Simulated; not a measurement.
# F interstitial in ScF₃: how the atoms around it move

An F interstitial in ScF₃, a crystal with space group R32: charge state +1, in a supercell of 49 atoms. The atoms were relaxed with PBEsol.

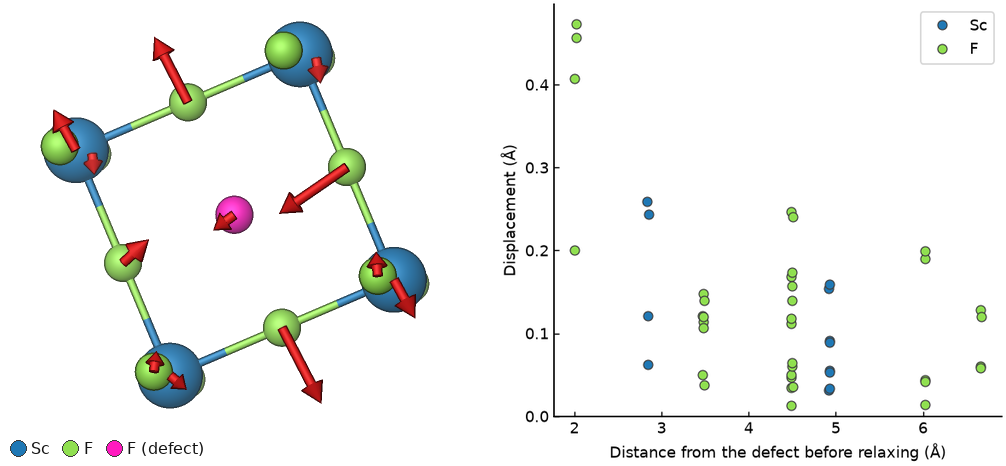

Left: the surroundings of the defect before relaxing, with arrows 3 times as long as the displacements. Right: how far each other atom moves.

The nearest neighbours of the F atom are four F. Some of them move toward it and others away: F from 2.00–2.02 Å to 1.68–2.46 Å. F itself leaves the site's centre by 0.15 Å. The largest displacement of another atom is 0.47 Å; beyond 4.5 Å, half the shortest distance between a defect and its periodic image, no atom moves by more than 0.25 Å.

The run (relaxation of atoms, PBEsol, Sc12F37, 49 atoms, charge +1, k-mesh 1×1×1, cutoff 420 eV) took 50 s on 4 threads of Arm Neoverse V2, shared host.
